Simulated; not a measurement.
## MoSi2: single-point calculation

The run: single-point calculation of MoSi2 (slab, 12 atoms in the cell). Method and program: DFT, PBEsol, plane waves, PAW, no spin polarisation.

The structure derives from an entry of the Crystallography Open Database. Figures and captions count atoms from 1; the log counts them from 0 in places.

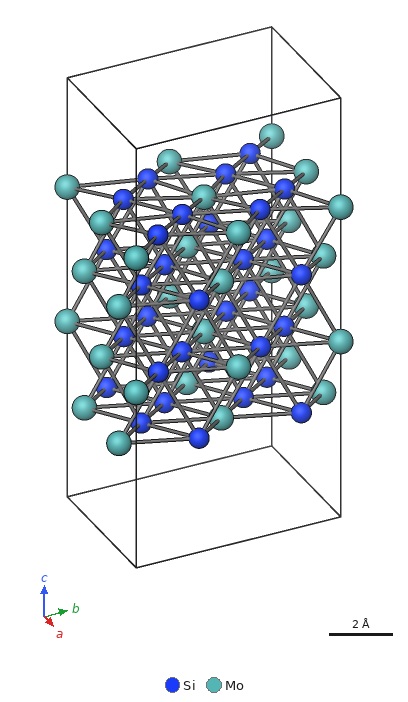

The input geometry (ball-and-stick view of the 2 × 2 repeat of the cell, with the vacuum cut short, seen slightly off an axis). An atom can appear more than once, as a periodic image. Near neighbours in the periodic cell (some may lie outside the picture): Si has 4 Mo at 2.59 to 2.64 Å and 4 Si at 2.54 to 2.64 Å; Mo has 8 Si at 2.50 to 2.64 Å; Si has 5 Mo at 2.50 to 2.62 Å and 5 Si at 2.58 to 2.64 Å; Mo has 10 Si at 2.58 to 2.62 Å.

## Input
```yaml
crystal:
  lattice:
    - [4.5114405016, 0.0, 0.0]
    - [-2.2557202508, 3.9106920069, 0.0]
    - [0.0, 0.0, 23.7671607523]
  atoms:
    - { symbol: Si, position: [0.1649403353, 0.3298806706, 0.3576363239] }
    - { symbol: Si, position: [0.8350596647, 0.6701193294, 0.3576363239] }
    - { symbol: Mo, position: [0.5, 0.0, 0.3576363239] }
    - { symbol: Si, position: [0.6649403353, 0.3298806706, 0.4525454413] }
    - { symbol: Si, position: [0.3350596647, 0.6701193294, 0.4525454413] }
    - { symbol: Mo, position: [0.0, 0.0, 0.4525454413] }
    - { symbol: Si, position: [0.1647593328, 0.3295186656, 0.548363353] }
    - { symbol: Si, position: [0.8352406672, 0.6704813344, 0.548363353] }
    - { symbol: Mo, position: [0.5, 0.0, 0.5463921078] }
    - { symbol: Si, position: [0.6626284247, 0.3252568493, 0.6423244357] }
    - { symbol: Si, position: [0.3373715753, 0.6747431507, 0.6423244357] }
    - { symbol: Mo, position: [0.0, 0.0, 0.6382785276] }
basis:
  ecutwfc: 420
kpoints:
  mp_grid: { grid: [9, 9, 1] }
hamiltonian:
  xc: pbesol
scf:
  occupations: { method: gaussian, width: 0.1 }
  lower_state_search: "off"
output:
  forces: true
  eigenvalues: true
efield:
  axis: 3
  dipole_correction: true
  ramp_width: 0.04
```

Hardware: 1 thread of Intel Xeon @ 2.90GHz (Ice Lake), 192 GiB of memory available, shared host.

Run as:
```bash
dft run input.yaml --threads 1 --pin off --max-ram 2560MiB --backend cpu --events-out ev --progress --plain --runs-dir out
```

## What the program printed
```
Engine: dft, x86_64-unknown-linux-gnu
Pseudopotentials: kind: paw
Pseudopotential: Si, paw, valence charge 4, recommended cutoff 420 eV (normal), Si.paw
Pseudopotential: Mo, paw, valence charge 14, recommended cutoff 420 eV (normal), Mo.paw
Functional definition: PBEsol
  exchange = pbesol_x
  correlation = pbesol_c
Crystal: 12 atoms, lattice volume = 419.321 Å³
Basis set: ecut = 420 eV, 8209 PW (Γ), exchange–correlation on 64×64×320 points (8 copies of the dense FFT grid, shifted against one another)
Bands: 56, of which v1, the nominal top of the filled ones, is band 44 counted from 1 (43 counted from 0)
Symmetry: 4 space group operations
Space group: Cmm2 (ITA 35), of the structure as read, at distance tolerance 7.5e-5 Å
k-points: 25 of 81
Non-local potential: Si, projectors of the file, l = 0: 2, l = 1: 2, l = 2: 2
Non-local potential: Mo, projectors of the file, l = 0: 3, l = 1: 2, l = 2: 2, l = 3: 1
PAW form: soft (Blöchl's): semilocal exchange-correlation on the pseudo side does not see the compensation charge
PAW frozen core: Si, regenerated for the run's functional, and the local potential with it (the file was generated under x = pbe(κ = 0.804, μ = 0.2195149727645171), c = pbe(β = 0.06672455060314922))
PAW frozen core: Mo, regenerated for the run's functional, and the local potential with it (the file was generated under x = pbe(κ = 0.804, μ = 0.2195149727645171), c = pbe(β = 0.06672455060314922))
PAW one-centre angular grid: Si, 110 points (default); XC on 64 Gauss nodes
PAW one-centre angular grid: Mo, 590 points (default); XC on 64 Gauss nodes
Initial density: superposition of atomic densities (neutral atoms: chi_scale 0, normalization atom), corrected by the library's trained network
Initial wavefunctions: pseudopotential atomic-orbital guess
Functional: x = pbesol(κ = 0.804, μ = 0.12345679012345678), c = pbesol(β = 0.046)
SCF iter   1: F=—  HF=-24563.804833 eV  |F-HF|=—  |Δ(HF+E_count)|=         —  Δρ=6.24e-3  dr2=1.52e0  ethr=1.77e-3  p=-0.003 e·Å  D=-1.47e-3 V/Å  ΔV_dip=0.03 eV  dr2_dipole=7.10e-2  V_vac-E_F(+/−)=4.26/4.22 eV  ⟨swp⟩=11.0  Hψ=8341  notcnv=0
efield: sawtooth ramp at fractional position 0.9800 (placed from the atoms, in the widest stretch of the axis that holds none; the zero of the levels goes with the place), width 0.0400; the density the first Hamiltonian is built on has a dipole p = -0.003 e·Å; the dipole correction subtracts the counter field D = -1.47e-3 V/Å, which shifts the + side's vacuum level by +0.03 eV against the − side's; the planar-averaged density in the ramp window peaks in size at 2.0e-5 e/Å³
preconditioner: auto → LDOS  [metal: Δε(μ)=0.026 eV  Ē_g=6.560 eV  σ=0.100 eV  W_gap=0.15  n_scr=80 (ndim 8)  ℏωp=13.6 eV  f_vac=0.540  D(μ)=3.77/eV (n_scr^D=8)  β→1.0]
SCF iter   2: F=—  HF=-24563.880851 eV  |F-HF|=—  |Δ(HF+E_count)|=   7.60e-2  Δρ=8.36e-3  dr2=3.74e0  ethr=1.72e-3  p=-0.028 e·Å  D=-1.20e-2 V/Å  ΔV_dip=0.28 eV  dr2_dipole=2.04e-1  V_vac-E_F(+/−)=4.23/3.95 eV  ⟨swp⟩=3.5  Hψ=2468  notcnv=0  defer=97  recentre
SCF iter   3: F=—  HF=-24563.673286 eV  |F-HF|=—  |Δ(HF+E_count)|=   2.08e-1  Δρ=2.12e-3  dr2=1.26e-1  ethr=1.72e-3  p=-0.008 e·Å  D=-3.32e-3 V/Å  ΔV_dip=0.08 eV  dr2_dipole=9.18e-3  V_vac-E_F(+/−)=4.28/4.20 eV  ⟨swp⟩=2.9  Hψ=2122  notcnv=0  defer=95
SCF iter   4: F=—  HF=-24563.667800 eV  |F-HF|=—  |Δ(HF+E_count)|=   5.49e-3  Δρ=9.36e-4  dr2=1.10e-2  ethr=1.43e-4  p=-0.011 e·Å  D=-4.61e-3 V/Å  ΔV_dip=0.11 eV  dr2_dipole=3.20e-4  V_vac-E_F(+/−)=4.29/4.18 eV  ⟨swp⟩=1.8  Hψ=1713  notcnv=0  defer=79
SCF iter   5: F=—  HF=-24563.666150 eV  |F-HF|=—  |Δ(HF+E_count)|=   1.65e-3  Δρ=2.55e-4  dr2=3.95e-4  ethr=1.25e-5  p=-0.010 e·Å  D=-4.28e-3 V/Å  ΔV_dip=0.10 eV  dr2_dipole=2.28e-5  V_vac-E_F(+/−)=4.28/4.18 eV  ⟨swp⟩=2.3  Hψ=2016  notcnv=0  defer=79
SCF iter   6: F=—  HF=-24563.666141 eV  |F-HF|=—  |Δ(HF+E_count)|=   9.60e-6  Δρ=1.15e-4  dr2=1.33e-4  ethr=4.49e-7  p=-0.009 e·Å  D=-4.05e-3 V/Å  ΔV_dip=0.10 eV  dr2_dipole=8.00e-6  V_vac-E_F(+/−)=4.28/4.18 eV  ⟨swp⟩=3.1  Hψ=2537  notcnv=0  defer=79
SCF iter   7: F=—  HF=-24563.666146 eV  |F-HF|=—  |Δ(HF+E_count)|=   5.14e-6  Δρ=5.98e-5  dr2=4.18e-5  ethr=1.51e-7  p=-0.009 e·Å  D=-3.96e-3 V/Å  ΔV_dip=0.09 eV  dr2_dipole=3.36e-7  V_vac-E_F(+/−)=4.27/4.18 eV  ⟨swp⟩=2.0  Hψ=1652  notcnv=0  defer=79
SCF iter   8: F=—  HF=-24563.666350 eV  |F-HF|=—  |Δ(HF+E_count)|=   2.04e-4  Δρ=2.21e-5  dr2=6.69e-6  ethr=4.75e-8  p=-0.009 e·Å  D=-3.90e-3 V/Å  ΔV_dip=0.09 eV  dr2_dipole=1.95e-8  V_vac-E_F(+/−)=4.27/4.18 eV  ⟨swp⟩=2.2  Hψ=1816  notcnv=0  defer=79
SCF iter   9: F=—  HF=-24563.666350 eV  |F-HF|=—  |Δ(HF+E_count)|=   6.88e-7  Δρ=1.44e-5  dr2=1.64e-6  ethr=7.60e-9  p=-0.009 e·Å  D=-3.86e-3 V/Å  ΔV_dip=0.09 eV  dr2_dipole=2.86e-8  V_vac-E_F(+/−)=4.27/4.18 eV  ⟨swp⟩=2.8  Hψ=2431  notcnv=0  defer=79
SCF iter  10: F=—  HF=-24563.666350 eV  |F-HF|=—  |Δ(HF+E_count)|=   1.20e-7  Δρ=5.04e-6  dr2=1.63e-7  ethr=1.86e-9  p=-0.009 e·Å  D=-3.85e-3 V/Å  ΔV_dip=0.09 eV  dr2_dipole=3.02e-9  V_vac-E_F(+/−)=4.27/4.18 eV  ⟨swp⟩=2.4  Hψ=2054  notcnv=0  defer=80
SCF iter  11: F=-24563.666350 eV  HF=-24563.666350 eV  |F-HF|=2.24e-8  |Δ(HF+E_count)|=   5.60e-8  Δρ=2.25e-6  dr2=4.50e-8  ethr=1.14e-10  p=-0.009 e·Å  D=-3.83e-3 V/Å  ΔV_dip=0.09 eV  dr2_dipole=1.55e-9  V_vac-E_F(+/−)=4.27/4.18 eV  ⟨swp⟩=19.4  Hψ=7507  notcnv=0
SCF 1 converged in 11 iterations: F = -24563.666350 eV  dr2 = 4.50e-8
  greatest PAW one-centre occupation: 0.999 electrons in one spin orbital (limit 2), on the Mo atom at site 11 (counted from 0), in its partial waves of l = 0
```

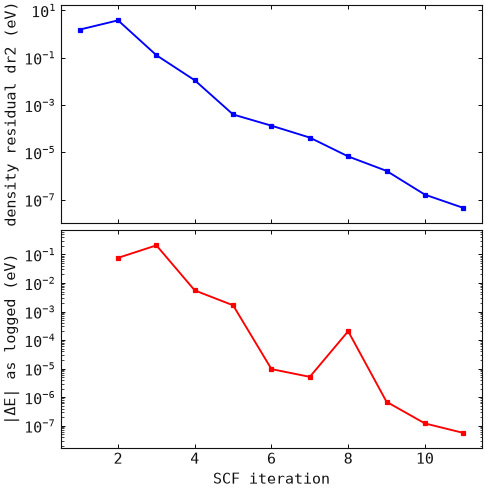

Convergence of the self-consistent field: density residual dr2 and size of the energy change against the SCF iteration. The residual comes down, with one marked jump up, by a factor of about 2.5, at step 2.

```
SCF converged after 11 iterations
Free energy (F): -24563.666350 eV
Harris-Foulkes:  -24563.666350 eV  (|F-HF|=2.24e-8)
Internal energy: -24563.646482 eV  (E = F + TS)
E sigma→0 (E₀):  -24563.656416 eV
Entropy (-TS):   -0.019868 eV (-1.656 meV/atom)
Fermi energy:    3.474409 eV
Dipole field:    D = -0.003796 V/Å  (p = -0.008797 e·Å, saw-weighted, corrected)
Work function:   Φ+ = 4.2674 eV   Φ− = 4.1771 eV
Levels:          The Fermi level and band energies are counted from a zero that moves with the ramp; work functions are not
--- Per-component energies (eV) ---
  E_band       = -1252.015216
  E_kinetic    = 2115.798064
  E_local      = -66967.329922  (includes V_loc(G=0)·N_el)
  E_nonlocal   = 781.481037
  E_hartree    = 32361.730510
  E_xc         = -1178.766656
  E_vxc        = -1304.063974  (∫ρ·V_xc dr)
  E_paw        = -16567.124384  (= ΣΔE_a)
  E_vpaw       = -601.335124  (= ΣTr[D̂ρ^β])
  E_aug_tail   = 0.000158  (compensation charges beyond the density's cutoff)
  E_efield     = 0.000017  (sawtooth field / dipole correction)
  E_vefield    = -0.005686  (∫n·V_field dr)
  E_ewald      = 24889.475013
  E_core_change = 1.089683  (= ΣΔE_core)
  E_smearing   = -0.019868  (= −TS)
  E_closure    = 0.000000  (closes the sum)
  Σ components = -24563.666350   (vs F -24563.666350, Δ=0.00e0)
--- Forces (eV/Å), atoms counted from 1 ---
  atom   1  Si     0.00000000    -0.10052830    -0.09537958
  atom   2  Si     0.00000000     0.10052830    -0.09537958
  atom   3  Mo     0.00000000     0.00000000     1.23558670
  atom   4  Si     0.00000000    -0.11276869    -0.45142305
  atom   5  Si     0.00000000     0.11276869    -0.45142305
  atom   6  Mo     0.00000000     0.00000000    -0.13961794
  atom   7  Si     0.00000000    -0.00080080    -0.00226140
  atom   8  Si     0.00000000     0.00080080    -0.00226140
  atom   9  Mo     0.00000000     0.00000000    -0.00362416
  atom  10  Si     0.00000000    -0.00152816     0.00311209
  atom  11  Si     0.00000000     0.00152816     0.00311209
  atom  12  Mo     0.00000000     0.00000000    -0.00039346
  max |Σ_I F_I| component: 4.72e-5 eV/Å
--- Band table (eV; the first three rows and the last of 25) ---
  k-point 0: bands = ["-56.9825", "-56.9468", "-56.8847", "-56.7440", "-31.2836", "-31.2776", "-31.1864", "-31.1729", "-31.1541", "-31.1172", "-31.1042", "-31.0664", "-31.0021", "-30.9931", "-30.9392", "-30.8742", "-9.4038", "-8.3422", "-6.8360", "-5.7133", "-2.7729", "-2.4688", "-1.9919", "-1.9199", "-1.9043", "-1.4833", "-1.3232", "-1.2821", "-0.6040", "-0.5948", "-0.5662", "0.1142", "0.5897", "0.6965", "0.9551", "1.1687", "1.2555", "1.5896", "1.6717", "1.9223", "2.5141", "3.7097", "3.7791", "3.8999", "4.0173", "4.1103", "4.1880", "4.2719", "6.7040", "6.7189", "6.8420", "6.8440", "7.1197", "7.1438", "7.1440", "7.3696"]
  k-point 1: bands = ["-56.9824", "-56.9468", "-56.8846", "-56.7440", "-31.2840", "-31.2772", "-31.1863", "-31.1732", "-31.1562", "-31.1183", "-31.1042", "-31.0667", "-31.0021", "-30.9944", "-30.9395", "-30.8755", "-9.2744", "-8.2232", "-6.7259", "-5.6334", "-3.0345", "-2.7404", "-2.6851", "-2.5451", "-2.0774", "-1.8323", "-0.9472", "-0.5595", "-0.5588", "-0.2752", "0.0885", "0.6006", "0.6495", "0.7088", "1.0799", "1.2080", "1.2790", "1.4689", "1.6506", "1.8382", "2.6528", "3.5036", "3.6678", "3.7401", "3.7597", "3.8783", "3.9057", "4.0669", "5.7249", "6.2858", "6.3631", "6.5746", "6.8124", "6.9474", "7.0792", "7.3179"]
  k-point 2: bands = ["-56.9823", "-56.9467", "-56.8846", "-56.7439", "-31.2850", "-31.2763", "-31.1859", "-31.1740", "-31.1618", "-31.1209", "-31.1042", "-31.0674", "-31.0021", "-30.9977", "-30.9402", "-30.8789", "-8.8988", "-7.8800", "-6.4096", "-5.4384", "-4.0341", "-3.5889", "-3.3433", "-2.8220", "-2.4388", "-1.6378", "-1.1882", "-0.4617", "0.1481", "0.7691", "0.7797", "0.8029", "0.8826", "0.9180", "1.0020", "1.3292", "1.3682", "1.5345", "1.5861", "1.8157", "2.6897", "2.9697", "3.0928", "3.3084", "3.4444", "3.8052", "4.0390", "4.1578", "4.7292", "5.6366", "5.6948", "5.9711", "6.0309", "6.4660", "7.1598", "7.4321"]
  k-point 24: bands = ["-56.9782", "-56.9489", "-56.8853", "-56.7444", "-31.3171", "-31.3070", "-31.1884", "-31.1788", "-31.1517", "-31.1262", "-31.0931", "-31.0581", "-30.9982", "-30.9862", "-30.9367", "-30.8792", "-7.9524", "-6.9218", "-5.9467", "-5.4938", "-5.1654", "-4.8304", "-3.8248", "-2.2485", "-2.1346", "-2.1211", "-1.5907", "-1.1205", "-0.2450", "0.0475", "0.1677", "0.5061", "1.0360", "1.2101", "1.2314", "1.3657", "1.4543", "1.4918", "1.5611", "1.6905", "2.4599", "2.7598", "3.0588", "3.0900", "3.8774", "3.9609", "4.9060", "5.3414", "5.4953", "5.5883", "6.2151", "6.3728", "6.4712", "6.6488", "7.2329", "7.3213"]
```

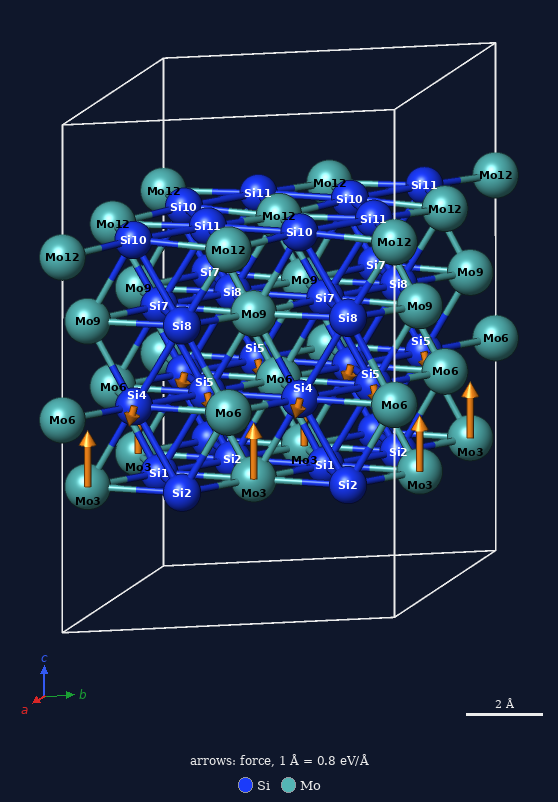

Forces on the atoms as orange arrows (ball-and-stick view of the 2 × 2 repeat of the cell, with the vacuum cut short, seen slightly off an axis; atoms are numbered from 1 in the order of the input); the smallest are left out. The largest act on Mo3 (1.24 eV/Å); Si4, Si5 (0.47 eV/Å). The geometry is not a stationary point of this energy.

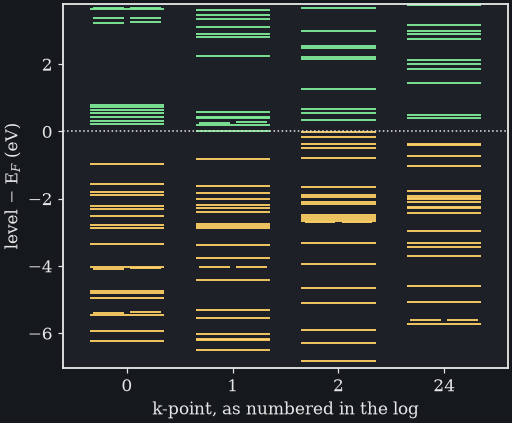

Kohn–Sham levels near the Fermi level (dotted) at the few k-points that the log prints; levels within 0.02 eV of each other stand side by side. The system is metallic on the full mesh.

## Results in brief

| quantity | value |
| --- | --- |
| outcome | converged |
| electrons treated | 88 |
| free energy | −24563.6664 eV |
| Fermi energy | 3.474 eV |
| gap on the k-point mesh | none (metallic) |
| largest force (length of the vector) | 1.236 eV/Å |
| wall time | 54 s |
| peak memory | 0.8 GiB |

## Notes

Settings chosen away from the usual ones: scf.lower_state_search set to off.
